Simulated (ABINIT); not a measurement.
PbI2 (P-3m1): least direct gap against volume

The cell of PbI2 (P-3m1) is scaled evenly and the response computed anew at each volume, on one mesh. The atoms keep their fractional positions.

Cell: a, b, c = 4.555, 4.555, 6.977 Å (primitive vectors), 3 atoms.

Method: ABINIT 10.8.3, PBE, independent particles, k-mesh 9×9×5, Lorentzian half width 0.04 eV.

Launch of the response step: `optic optic.abi`. The series took 28.4 min in all, its band step included, on 4 threads of Intel(R) Xeon(R) Processor @ 2.70GHz, with other jobs on the host.

| V/V₀ | V (Å³, primitive cell) | least direct gap (eV) |
| --- | --- | --- |
| 0.94 | 117.84 | ? |
| 0.97 | 121.60 | 2.2629 |
| 1.00 | 125.36 | 2.2906 |
| 1.03 | 129.13 | 2.3119 |
| 1.06 | 132.89 | 2.3276 |

For small changes the quantity should be close to linear in ln V.

Working, on the rows shown:

| x = ln(V/V₀) | y = least direct gap |
| --- | --- |
| -0.0304592 | 2.2629 |
| 0 | 2.2906 |
| 0.0295588 | 2.3119 |
| 0.0582689 | 2.3276 |

Means: x̄ = 0.014342, ȳ = 2.2982. Σ(x − x̄)(y − ȳ) = 0.00319, Σ(x − x̄)² = 0.004374. Slope = 0.00319 / 0.004374 = 0.7294; intercept = ȳ − slope · x̄ = 2.2878. The line misses the rows shown by at most 0.0028 eV.

Task: What does the fit predict for the withheld row, and how well does it do?

Result: At x = -0.061875 the line gives y = 2.2427 eV. The run gave 2.2281 eV, so the extrapolation is off by 0.015 eV, 15 % of the range in the table. Beyond its data the fit drifts from the curve.

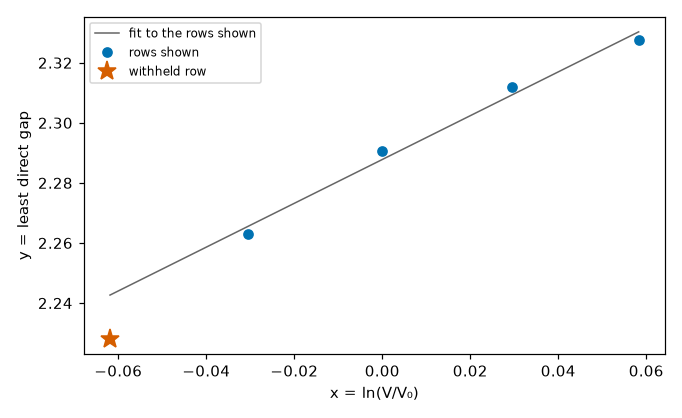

Between the rows on either side of x = 0 the slope is (2.3119 − 2.2629) / (0.029559 − (-0.030459)) = 0.8164. That is a volume deformation potential of 0.8 eV: the least direct gap on this mesh narrows by 8 meV for each per cent of compression. Spin-orbit coupling is left out.
